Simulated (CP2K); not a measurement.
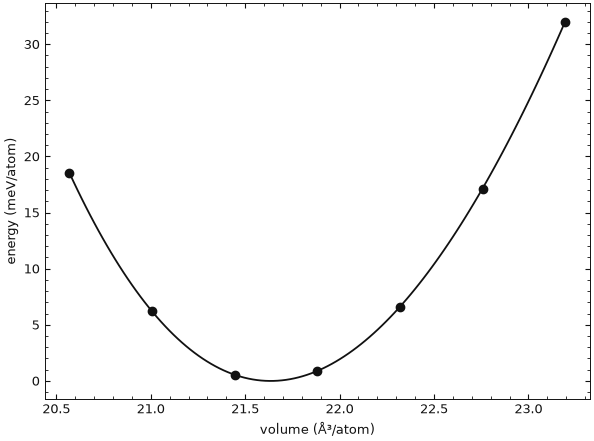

The picture above shows the energy against volume.

Method: DFT in Gaussian orbitals with a plane-wave density, no spin polarisation; energies at scaled volumes of the given cell, shape and fractions fixed, counted from the fit's minimum, third-order Birch-Murnaghan fit (CP2K 2026.2). Level: r2SCAN.

For which of these solids was it computed?
A. InP, F-43m (No. 216)
B. SiC, F-43m (No. 216)
C. Hf, Fm-3m (No. 225)

Answer. C, Hf: energy from 0.55 meV/atom to 32.02 meV/atom, V0 21.64 Å³/atom, B0 103 GPa. The others give: SiC, energy from 0.16 meV/atom to 26.92 meV/atom, V0 10.3 Å³/atom, B0 223 GPa; InP, energy from 0.13 meV/atom to 44.75 meV/atom, V0 25.77 Å³/atom, B0 70.4 GPa.

Cost: 3 timed runs behind this (r2SCAN equation of state) took 8.9 to 19 min of wall time each, on one thread of Arm Neoverse V2 or Intel Xeon Platinum 8259CL (Skylake/Cascade Lake). The hosts were shared with other jobs, which can slow a run.
